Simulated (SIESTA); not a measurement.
# LuC2: 7 runs along one coordinate

System: LuC2 (3 atoms in the cell).
Method: Kohn-Sham DFT of a periodic cell, PBE, PseudoDojo 0.4 standard, converted to PSML, no spin polarisation (SIESTA 5.4.2).

The 7 runs differ only in the geometry, by an even scaling of the cell at fixed fractional positions. The structure derives from a Materials Project entry.

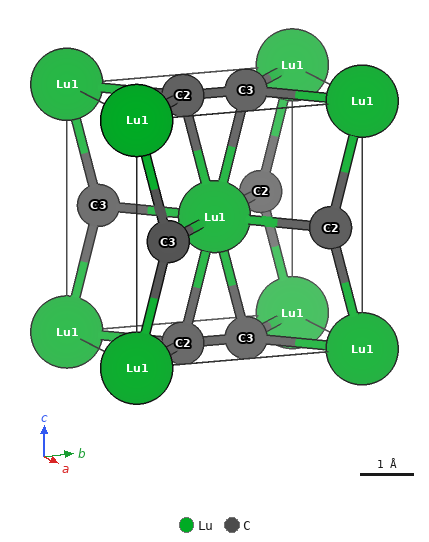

Figure 1. The structure of run 4 (ball-and-stick view of the cell 2 times as large as that of the calculation, set on its symmetry axes, seen slightly off an axis; atoms are numbered from 1 in the order of the input).

### Input of run 4
```
SystemName                      LuC2
SystemLabel                     LuC2
NumberOfSpecies                 2
NumberOfAtoms                   3
%block ChemicalSpeciesLabel
  1  71 Lu
  2   6 C
%endblock ChemicalSpeciesLabel
%include structure.fdf

%block kgrid.MonkhorstPack
    9   0   0  0.0
    0   9   0  0.0
    0   0   9  0.0
%endblock kgrid.MonkhorstPack
XC.Functional                   GGA
XC.Authors                      PBE
PAO.BasisSize                   DZP
PAO.EnergyShift                 0.002 Ry
Mesh.Cutoff                     500 Ry
OccupationFunction              FD
ElectronicTemperature           0.05 eV
MaxSCFIterations                120
SCF.MustConverge                false
SCF.Mixer.Method                Pulay
SCF.Mixer.Weight                0.25
SCF.Mixer.History               8
SCF.DM.Tolerance                5.0e-05
SCF.H.Tolerance                 1.0e-03 eV
WriteForces                     true
Charge.Mulliken                 end
Charge.Hirshfeld                end
Charge.Voronoi                  end
SaveRho                         true
SaveElectrostaticPotential      true
%block PAO.Basis
  Lu 6
  n=5 0 1
    3.448
  n=6 0 2
    9.223 0.000
  n=5 1 1
    4.231
  n=6 1 1
    9.223
  n=5 2 2
    9.500 0.000
  n=4 3 2
    3.684 0.000
%endblock PAO.Basis
```

### File structure.fdf of run 4
```
LatticeConstant                 1.0 Ang
%block LatticeVectors
    -1.7780461642     2.3367538595     2.4315060000
     1.7780461642    -2.3367538595     2.4315060000
     1.7780461642     2.3367538595    -2.4315060000
%endblock LatticeVectors
AtomicCoordinatesFormat         Fractional
%block AtomicCoordinatesAndAtomicSpecies
     0.0000000000     0.0000000000     0.0000000000  1  Lu
     0.3597850000     0.5000000000     0.8597850000  2  C
     0.6402150000     0.5000000000     0.1402150000  2  C
%endblock AtomicCoordinatesAndAtomicSpecies
```

Command:
```bash
siesta LuC2.fdf > LuC2.out 2>&1
```

Lattice vectors (Å) and fractional positions of run 4:
```
  -1.778046    2.336754    2.431506
   1.778046   -2.336754    2.431506
   1.778046    2.336754   -2.431506
Lu  0.000000  0.000000  0.000000
C   0.359785  0.500000  0.859785
C   0.640215  0.500000  0.140215
```

Run 6 has the same physical settings and fractional positions; its lattice vectors (Å) are:
```
  -1.801444    2.367504    2.463503
   1.801444   -2.367504    2.463503
   1.801444    2.367504   -2.463503
```

### Results, with one run withheld

| run | volume per atom (Å³) | free energy per atom, from the lowest run given (meV) | pressure (GPa) |
| --- | --- | --- | --- |
| 1 | 12.662 | 35.15 | 12.48 |
| 2 | 12.931 | 17.58 | 8.51 |
| 3 | 13.201 | 6.24 | 5.04 |
| 4 | 13.470 | 0.55 | 1.81 |
| 5 | 13.739 | 0.00 | −1.11 |
| 6 | 14.009 | ? | ? |
| 7 | 14.278 | 12.60 | −6.27 |

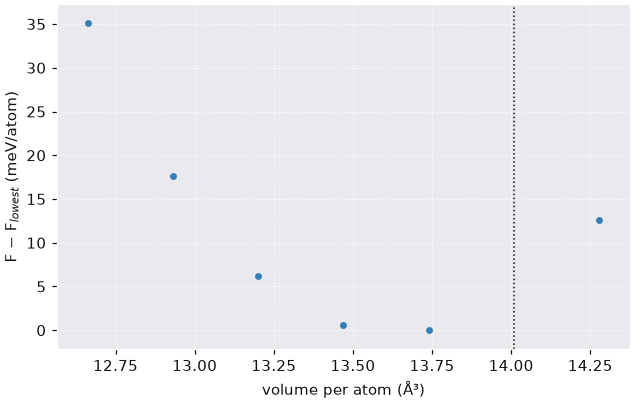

Figure 2. Free energy per atom of the runs given; the dotted line marks run 6.

What should run 6 give?

A cubic polynomial in V^(−2/3) (the Birch–Murnaghan form), fitted to the 6 runs given, misses them by at most 0.02 meV per atom. With x = V^(−2/3) − 0.17758 Å⁻², it reads F = 2.1596 + 2142.4 x + 4.541e+05 x² − 3.5975e+05 x³ (meV per atom). At run 6 it gives 4.17 meV per atom, and the run itself gives 4.11. The slope of the fit gives a pressure −dF/dV of −3.79 GPa there, and the run prints −3.75 GPa. The fit has its minimum at 13.633 Å³ per atom, where V d²F/dV² gives 146 GPa. Cell shape and fractional positions are held, so this is the stiffness under even scaling; the relaxed bulk modulus wasn't computed.

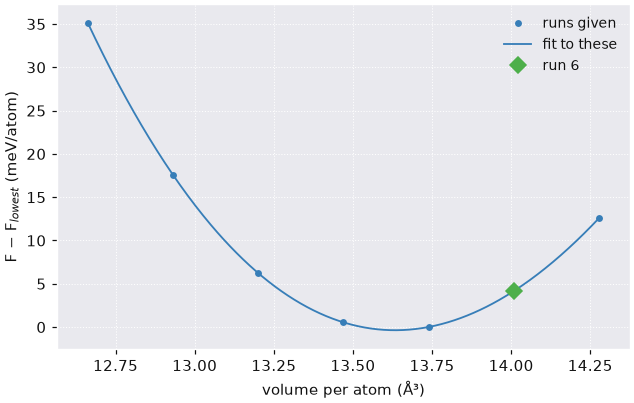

Figure 3. The fit and the withheld run.

### Some lines of the output (run 6)
```
[...]
outcell: Cell volume (Ang**3)        :     42.0266
stepf: Fermi-Dirac step function
siesta: Etot    =     -7029.471426
siesta: FreeEng =     -7029.480628
        iscf     Eharris(eV)        E_KS(eV)     FreeEng(eV)     dDmax    Ef(eV) dHmax(eV)
siesta: E_KS(eV) =            -7034.4462
siesta: E_KS - E_eggbox =     -7034.4462
siesta: Etot    =     -7034.446196
siesta: FreeEng =     -7034.453790
siesta:         Fermi =      -5.518585
siesta: Cell volume =         42.026641 Ang**3
    Orbital volume contribution        =           3.752510 eV
```

Notes: Points of doubt noted for this run: mulliken charges of long orbitals. With a small basis of atomic orbitals these values can differ much from converged plane-wave results.

Cost: 7 timed runs behind this (PBE single point; inputs of 3 atoms) needed 1.9 to 2.2 min of wall time each (median 2.1 min), on one thread of Arm Neoverse V1. The hosts were shared with other jobs.
